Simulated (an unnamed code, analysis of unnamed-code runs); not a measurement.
# Al_i (4-fold void) (+2) in a 56-atom cell of Al2ZnS4 (Fd-3m), part 2 of 2

Wanted: the geometry of Al_i (4-fold void) at charge +2 in Al2ZnS4 (Fd-3m), and the states that it brings. We take a cell of 56 host atoms with 1 Al put in.

unnamed code; plane-wave PAW DFT, PBEsol; relaxation and single points of a defect supercell at fixed charge in a uniform background.

So far: Set-up; Geometry, PBEsol.

## 2. Geometry, PBEsol (continued)

Level of this step: plane-wave PAW DFT, PBEsol; relaxation of all atoms of a defect supercell at fixed charge in a uniform background (unnamed code).

The steps of the relaxation:

| step | energy less that of the first step (eV) | largest force component (eV/Å) |
| --- | --- | --- |
| 1 | 0.0000 | 2.4614 |
| 2 | -1.5654 | 1.3516 |
| 3 | -2.2234 | 0.5314 |
| 4 | -2.3515 | 0.0616 |
| 5 | -2.3551 | 0.0056 |
| 6 | -2.3551 | 0.0057 |

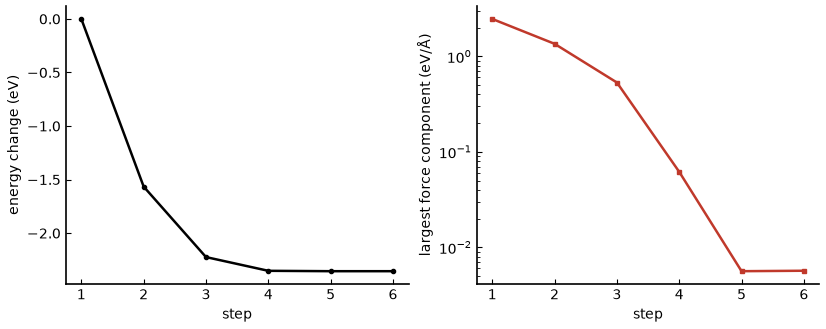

Energy and largest force along the relaxation.

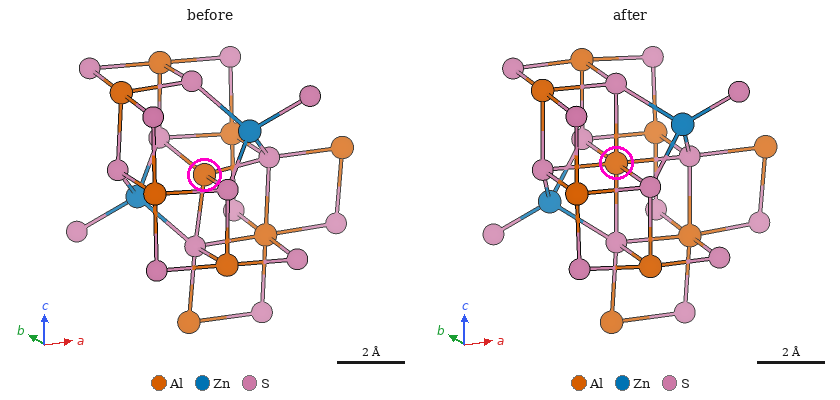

Before and after: the atoms that start within 5 Å of the centre. Al57, which moves most, is ringed if it is among them.

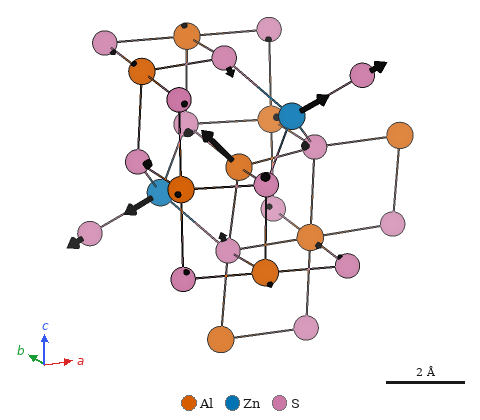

Displacements in the relaxation from the typed sites near the centre, exaggerated, the mean shift taken out; the longest in the cell stands for 0.53 Å.

The atoms that moved most (Å, from the sites as typed, ahead of the random displacement, the mean shift of all atoms taken out):

| atom | dx | dy | dz | length |
| --- | --- | --- | --- | --- |
| Al57 | -0.374 | -0.002 | 0.372 | 0.528 |
| Zn23 | 0.226 | -0.219 | 0.216 | 0.382 |
| Zn17 | -0.215 | 0.221 | -0.225 | 0.382 |
| S44 | 0.131 | -0.124 | 0.118 | 0.215 |
| S49 | -0.118 | 0.124 | -0.131 | 0.215 |
| S53 | 0.110 | 0.035 | -0.041 | 0.123 |
| S37 | 0.041 | -0.034 | -0.110 | 0.122 |
| S30 | 0.042 | 0.104 | 0.029 | 0.115 |

The largest force component ends at 0.0057 eV/Å, within the tolerance of 0.01 eV/Å. The energy fell by 2.36 eV, counted from the randomly displaced start.

Neighbours of Al57 at the end:

| atom | distance (Å) |
| --- | --- |
| S25 | 2.479 |
| S30 | 2.480 |
| S47 | 2.481 |
| S53 | 2.483 |
| S33 | 2.483 |
| S37 | 2.485 |
| Zn23 | 2.541 |
| Zn17 | 2.542 |

## 3. Single point

Defect states can disperse in a cell of this size, so the energy is taken again at a 2×2×2 shifted mesh, on the relaxed structure. This run also reports how far each state near the gap is spread, and the spin density at the nuclei.

The sampling is now a 2×2×2 shifted mesh.

Input file qp2_M1.point/input.yaml:

```yaml
crystal:
  checkpoint: "../qp2_M1.relax_smeared.run"
  host: checkpoint
total_charge: 2
basis:
  ecutwfc: 420
  xc_grid: 2
hamiltonian:
  xc: pbesol
kpoints:
  mp_grid: { grid: [2, 2, 2], shift: [0.5, 0.5, 0.5] }
magnetization:
  spin_polarized: true
  initial_magnetization: 1
  spin_locking: { lock_magnetization: hard }
scf:
  occupations: { method: fermi_dirac, width: 0.01 }
  max_iter: 60
output:
  forces: true
  eigenvalues: true
  charged_corrections:
    epsilon: 6.54
    static_epsilon: 11.04
    defect_position: [0.413281, 0.125, 0.336719]
  eigenstates: { localisation: true }
  populations: true
  efg: {}
  band_densities: [{ bands: [v1, v1] }, { bands: [c1, c1] }]
  write_density: true
  write_potential: true
  volumetric_format: npy
  elf: true
checkpoint:
  read: "../qp2_M1.relax_smeared.run"
  write: "../qp2_M1.point.run"
  compress: false
  write_wavefunctions: false
  write_every: 100000
```

Run with:

```sh
dft run input.yaml --threads 4 --pin off --max-ram 7536MiB --backend cpu --events-out ev --progress --plain --runs-dir out
```

Numbers of over 12 decimals in the logs are rounded to 6 here.

Log:

```text
[...]
crystal.checkpoint: the structure is that of <dir>, a `relax` run, at its step 6: its result, under pbesol at a charge of 2 e; 57 atoms read, 0 with a starting moment; crystal.structure_sha256 for this input is
[...]
Crystal: 57 atoms, lattice volume = 992.234 Å³
Basis set: ecut = 420 eV, 19381 PW (Γ), exchange–correlation on 144×144×144 points (8 copies of the dense FFT grid, shifted against one another)
Bands: 226, of which v1, the nominal top of the filled ones, is band 169 counted from 1 (168 counted from 0)
Symmetry: 1 space group operations
[...]
k-points: 4 of 8 (time reversal used)
[...]
Starting moments: Σ|m| = 1 μB on 57 of 57 sites; this step starts from the density that it was given
[...]
SCF iter   9: F=-63554.395256 eV  HF=-63554.395256 eV  |F-HF|=1.31e-9  |Δ(HF+E_count)|=   1.08e-7  Δρ=8.12e-7 (↑7.52e-7 ↓8.12e-7)  dr2=2.98e-8  dr2_m=2.22e-10  M=1.000 μB ∫|m|=1.047 μB  ethr=2.97e-11  ⟨swp⟩=14.8  Hψ=14501  notcnv=0
SCF 1 converged in 9 iterations: F = -63554.395256 eV  dr2 = 2.98e-8
[...]
SCF converged after 9 iterations
Stability checked in part: among states of this total moment the steps that led to this state did not find it unstable. No probe was made; neither looks for a lower state of another moment (fixed_total_moment; see scf.lower_state_search)
Magnetization: 1.0000 μB (169.0000 up, 168.0000 down)
Absolute magnetization: 1.0478 μB (∫|ρ↑−ρ↓|, with the PAW one-centre terms)
[...]
Per-site moments (μB) at R_I (Å): [(0.00403979, 0.977990), (0.0040325, 0.977916), (0.00122305, 0.977384), [... 54 left out ...]
Free energy (F): -63554.395256 eV
[...]
Internal energy: -63554.395256 eV  (E = F + TS)
E sigma→0 (E₀):  -63554.395256 eV
Fermi energy:    8.308541 (↑ 8.655136, ↓ 7.341297) eV
[...]
--- Forces (eV/Å), atoms counted from 1 ---
  atom   1  Al    -0.00009025    -0.06663696    -0.06724669
  atom   2  Al    -0.00038078     0.06568835     0.06768548
  [... 8 atoms left out ...]
  atom  11  Al    -0.06788551    -0.00078736     0.06722628
  [... 5 atoms left out ...]
  atom  17  Zn     0.01012963    -0.00789470     0.00668686
  [... 5 atoms left out ...]
  atom  23  Zn    -0.00744665     0.00729886    -0.00973305
  [... 1 atom left out ...]
  atom  25  S      0.01091277    -0.00948942    -0.21486641
  [... 4 atoms left out ...]
  atom  30  S     -0.01084838    -0.21648859    -0.01123375
  [... 2 atoms left out ...]
  atom  33  S      0.00976858     0.21434366     0.00983775
  [... 3 atoms left out ...]
  atom  37  S     -0.01021018     0.01097786     0.21286598
  [... 9 atoms left out ...]
  atom  47  S      0.21405112     0.00990954    -0.01146905
  [... 5 atoms left out ...]
  atom  53  S     -0.21550090    -0.01158045     0.01019785
  [... 3 atoms left out ...]
  atom  57  Al    -0.00064274     0.00165875     0.00196532
  max |Σ_I F_I| component: 1.86e-6 eV/Å
--- PAW observables at the nuclei: V_zz in 10²¹ V/m², potentials from the cell's mean, atoms counted from 1 ---
  [... 20 lines on atoms farther from the defect left out ...]
  atom  11  Al V_zz =    -0.712530   η = 0.4644   by run symmetry: allowed
            electrostatic potential = -1227.789414 V   contact ρ = 10039.494781 e/Å³   contact ρ_s (e/Å³): all electrons +0.190077, valence +0.191541
  [... 10 lines on atoms farther from the defect left out ...]
  atom  17  Zn V_zz =    -7.192000   η = 0.0089   by run symmetry: allowed
[...]
atom  23  Zn V_zz =    -7.191180   η = 0.0092   by run symmetry: allowed
[...]
atom  25  S  V_zz =    +6.057321   η = 0.5132   by run symmetry: allowed
[...]
atom  30  S  V_zz =    +6.060761   η = 0.5125   by run symmetry: allowed
[...]
atom  33  S  V_zz =    +6.058438   η = 0.5140   by run symmetry: allowed
[...]
atom  37  S  V_zz =    +6.062532   η = 0.5133   by run symmetry: allowed
[...]
atom  47  S  V_zz =    +6.060278   η = 0.5133   by run symmetry: allowed
[...]
atom  53  S  V_zz =    +6.060464   η = 0.5138   by run symmetry: allowed
[...]
atom  57  Al V_zz =    -0.401267   η = 0.0101   by run symmetry: allowed
[...]
--- Charged-cell corrections in eV (Makov–Payne, q = +2.000 e, ε = 6.540 of the electrons, 11.040 with the ions) ---
[...]
E_corr1          = +1.252673  (monopole, q²α_M/2εL)
  F Makov-Payne    = n/a  (the rows are of the electrons' constant alone; dft place-levels tells what screens the charge)
[...]
--- Band table (eV; the first three rows and the last of 8) ---
[...]
[... further k-points left out ...]
--- Löwdin populations: 57 sites ---
  site symbol       q [e]    m [muB]
     0     Al      2.4823     0.0109
     1     Al      2.4821     0.0109
  [... 8 atoms left out ...]
    10     Al      2.4821     0.0109
  [... 5 atoms left out ...]
    16     Zn     10.6812     0.0202
  [... 5 atoms left out ...]
    22     Zn     10.6812     0.0201
  [... 1 atom left out ...]
    24      S      6.3732     0.0054
  [... 4 atoms left out ...]
    29      S      6.3733     0.0054
  [... 2 atoms left out ...]
    32      S      6.3733     0.0053
  [... 3 atoms left out ...]
    36      S      6.3735     0.0053
  [... 9 atoms left out ...]
    46      S      6.3733     0.0053
  [... 5 atoms left out ...]
    52      S      6.3734     0.0053
  [... 3 atoms left out ...]
    56     Al      2.7918     0.3218
  spilling = 0.010123 (of n_electrons = 337.000000)
--- Band densities, each state counted as filled ---
  window                                       electrons  max residual (eV)  cut levels
  bands: [v1, v1]                    1.000000 + 1.000000             1.4e-4           0
  bands: [c1, c1]                    1.000000 + 1.000000             1.6e-4           2
```

It took 2.2 min on 4 threads of Arm Neoverse V2, shared host; peak memory 4.6 GiB; 8.7 min of CPU time.

In the SCF lines HF is the Harris–Foulkes energy and dr2 the Hartree energy of the density residual, in eV; the loop may stop once dr2 is under the threshold and the program's other checks hold. Hψ counts applications of the Hamiltonian.

Under PBEsol at a 2×2×2 shifted mesh the largest force component on this structure is 0.22 eV/Å, so it isn't at rest in these settings.

States next to the filling edge at the first k-point, on the run's own zero (eigenstates.tsv). The participation number counts the atoms that a state is spread over, of 57; bands count from 0.

| spin | band | energy (eV) | occupation | participation | largest share on | share |
| --- | --- | --- | --- | --- | --- | --- |
| down | 162 | 5.890 | 1.00 | 27.3 | S28 | 0.07 |
| down | 163 | 6.124 | 1.00 | 33.6 | S40 | 0.05 |
| down | 164 | 6.172 | 1.00 | 26.6 | S35 | 0.09 |
| down | 165 | 6.173 | 1.00 | 34.7 | S34 | 0.05 |
| down | 166 | 6.271 | 1.00 | 40.6 | S56 | 0.04 |
| down | 167 | 6.322 | 1.00 | 41.3 | S32 | 0.04 |
| down | 168 | 8.424 | 0.00 | 18.3 | Al57 | 0.18 |
| down | 169 | 9.074 | 0.00 | 42.3 | Al11 | 0.05 |
| down | 170 | 9.365 | 0.00 | 41.3 | Al2 | 0.04 |
| down | 171 | 9.490 | 0.00 | 30.0 | Al57 | 0.11 |
| down | 172 | 9.847 | 0.00 | 43.9 | Zn17 | 0.06 |
| up | 163 | 6.116 | 1.00 | 33.3 | S40 | 0.05 |
| up | 164 | 6.163 | 1.00 | 28.9 | S35 | 0.07 |
| up | 165 | 6.163 | 1.00 | 32.5 | S54 | 0.06 |
| up | 166 | 6.262 | 1.00 | 40.4 | S38 | 0.04 |
| up | 167 | 6.311 | 1.00 | 41.0 | S32 | 0.04 |
| up | 168 | 8.257 | 1.00 | 16.8 | Al57 | 0.20 |
| up | 169 | 9.054 | 0.00 | 41.3 | Al11 | 0.05 |
| up | 170 | 9.349 | 0.00 | 41.6 | Al14 | 0.04 |
| up | 171 | 9.389 | 0.00 | 28.7 | Al57 | 0.11 |
| up | 172 | 9.784 | 0.00 | 24.3 | Al5 | 0.10 |
| up | 173 | 9.818 | 0.00 | 42.5 | Zn17 | 0.06 |

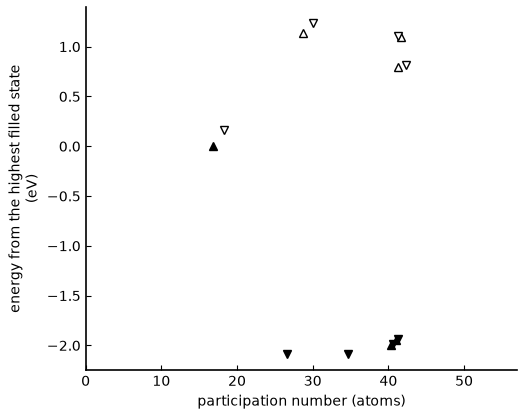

States next to the filling edge at the first k-point: energy against spread. Filled marks are occupied, open marks empty; triangles up and down are the spins.

Under PBEsol at the first k-point of a 2×2×2 shifted mesh, the highest filled state is spin up, spread over 17 of 57 atoms, and the lowest empty one, 0.17 eV above it, is spin down, spread over 18 of 57 atoms.

Valence electrons by atom (Löwdin), nearest atoms first, with the excess over far atoms of the same element, which can also hold differences between inequivalent host sites (the log counts sites from 0):

| atom | distance from the centre (Å) | electrons | excess |
| --- | --- | --- | --- |
| Al57 | 0.53 | 2.792 | 0.294 |
| S25 | 2.13 | 6.373 | -0.057 |
| S47 | 2.13 | 6.373 | -0.057 |
| S33 | 2.54 | 6.373 | -0.057 |
| S30 | 2.54 | 6.373 | -0.057 |
| Zn17 | 2.60 | 10.681 | -0.021 |
| Zn23 | 2.60 | 10.681 | -0.021 |
| S53 | 2.89 | 6.373 | -0.057 |

The largest moments in the atoms' spheres: Al57 0.16, Al6 0.03, Al7 0.03, Al5 0.03, S30 0.01, S25 0.01 μB.

Contact couplings A = (2/3) μ0 ge μB gN μN ρs / (2S h), for each element's most abundant magnetic isotope:

| atom | isotope | distance from the centre (Å) | contact spin density (e/Å³) | A (MHz) |
| --- | --- | --- | --- | --- |
| Al57 | 27Al | 0.53 | 8.79 | 1518.8 |
| Al7 | 27Al | 4.63 | 1.28 | 221.2 |
| Al6 | 27Al | 5.01 | 1.28 | 221.2 |
| Al5 | 27Al | 4.63 | 1.28 | 221.2 |
| Al8 | 27Al | 8.21 | 0.312 | 53.9 |
| Zn17 | 67Zn | 2.60 | 1.01 | 41.9 |
| Zn23 | 67Zn | 2.60 | 1.01 | 41.8 |
| Al14 | 27Al | 3.88 | 0.190 | 32.8 |
| Al1 | 27Al | 3.88 | 0.190 | 32.8 |
| Al11 | 27Al | 3.05 | 0.190 | 32.8 |

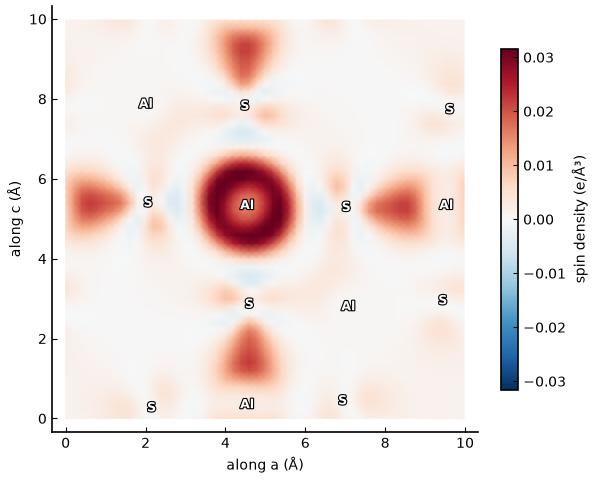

Spin density in the ac plane at fractional y = 0.125, through the centre, with atoms of Al and S within 0.45 Å of it.

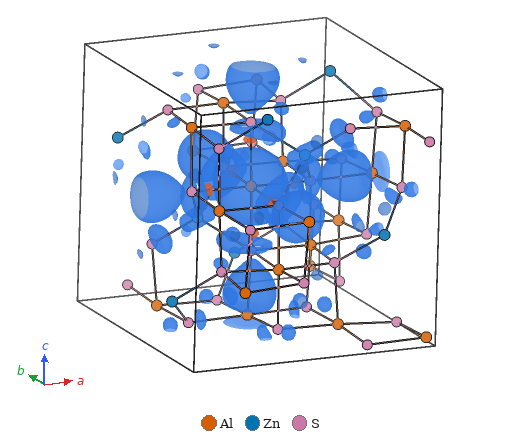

Surfaces of spin density = ±0.0041 e/Å³, which hold about 50 % of the integral of its size. The two colours are the two signs.

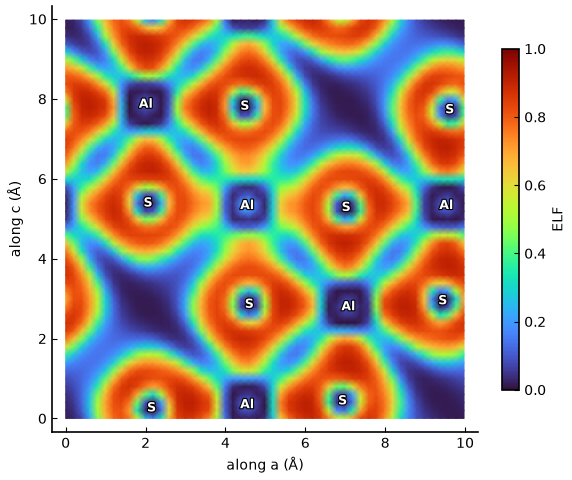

ELF in the ac plane at fractional y = 0.125, through the centre, with atoms of Al and S within 0.45 Å of it. It is the smooth field of the valence electrons, not physical close to the nuclei.

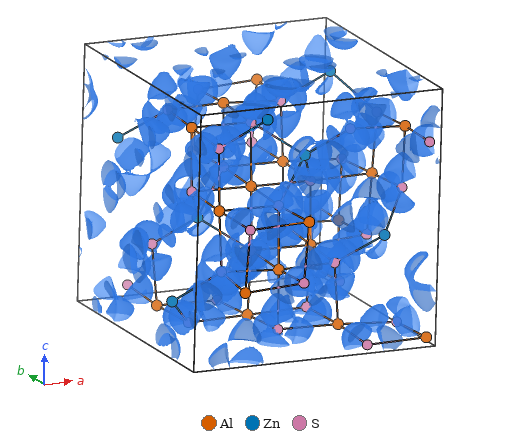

Surface of ELF = 0.84.

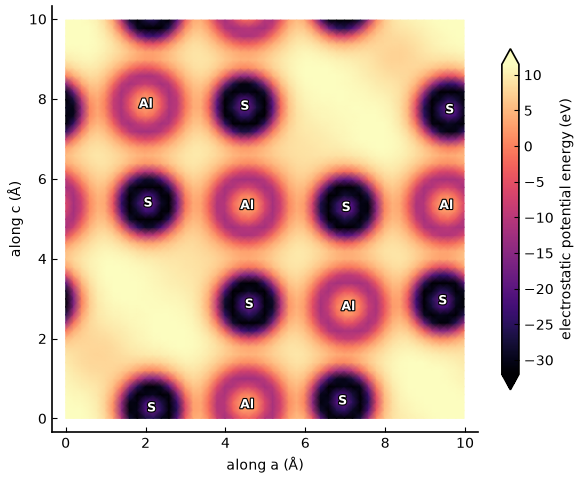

Electrostatic potential energy in the ac plane at fractional y = 0.125, through the centre, with atoms of Al and S within 0.45 Å of it. With pseudopotentials it is smooth inside the atoms' cores, unlike the true potential.

From the caveats of place-levels on the PBEsol run of this state at a 2×2×2 shifted mesh, each cut to its opening words:

- charge +2 (1 μB): it parts from the run at its places by a charge that spreads by about 2.9 Å along one vector (1.7 Å or more is wide), by its potential at epsilon 6.54, taken [...]
- charge +2 (1 μB): the host's ions (past the first shell or, of a walk that freed a part, those that it held) aren't shown at rest: they stand up to 0.214 Å off their sites, 0.95 [...]
- charge +2 (1 μB): its sublattices stand up to 0.0443 Å off the host's, which by the two runs' forces adds about +0.02 eV to its energy against the host's, and moves the band [...]
- charge +2 (1 μB): its displacements don't fall off away from the defect: farther atoms stand 0.072 Å off the host's places

## 4. Summary of results

```yaml
charge: +2
total_moment: 1.00 μB, locked in the input
energy_gained_in_the_first_finished_relaxation_of_this_state_as_set_up: 2.36 eV, from the start as set up
largest_displacement_from_the_places_given_at_the_start: 0.53 Å
neighbours_of_al57: S 2.48, S 2.48, S 2.48, S 2.48, S 2.48, S 2.48, Zn 2.54, Zn 2.54 Å
correction_by_place_levels_image_charge_and_alignment_pbesol: 1.04 eV
highest_filled_state_at_the_first_k_point: spin up, spread over 17 of 57 atoms
lowest_empty_state_at_the_first_k_point: 0.17 eV above it, spin down, spread over 18 of 57 atoms
```

In words: At charge +2 the cell relaxes by 2.36 eV from its start (a figure that depends in part on that start) in its first finished relaxation; after the last one (PBEsol) atoms stand up to 0.53 Å from the places given at the start; at the first k-point the highest filled state is spread over 17 of 57 atoms and the lowest empty one lies 0.17 eV above it. place-levels (PBEsol) holds charge +2 at 1 μB, and puts (+2/+1) at 1.43 eV above the valence top, with a gap of 2.37 eV. The energy fell by 2.355 eV from the randomly displaced start; against the sites as typed, Al57 ends farthest off, by 0.53 Å, once the mean shift is taken out. Against a neutral run at the same places, place-levels reads the difference in charge as wide (2.91 Å where it is widest against the cell, wide from 1.73 Å); the carrier so read can be that of either run. Limits: PBEsol makes the gap too small and tends to spread out bound carriers; force components of up to 0.22 eV/Å remain in a run at the final settings.

[Logs are printed without paths, hosts, clocks, repeated set-up lines and the standing remarks that a program may print on its own settings, such as how far it seeks lower states.]

[Hosts, paths, dates, database ids (printed as entryN), source tags and the programs' standing remarks are cut or masked in the printed files.]

[A defect's name tells the site on which it was built; relaxed atoms can leave that site.]

[For some hosts the program warned that the k-mesh of the response run may be too coarse for force constants and the static dielectric constant; such warnings are not shown here.]
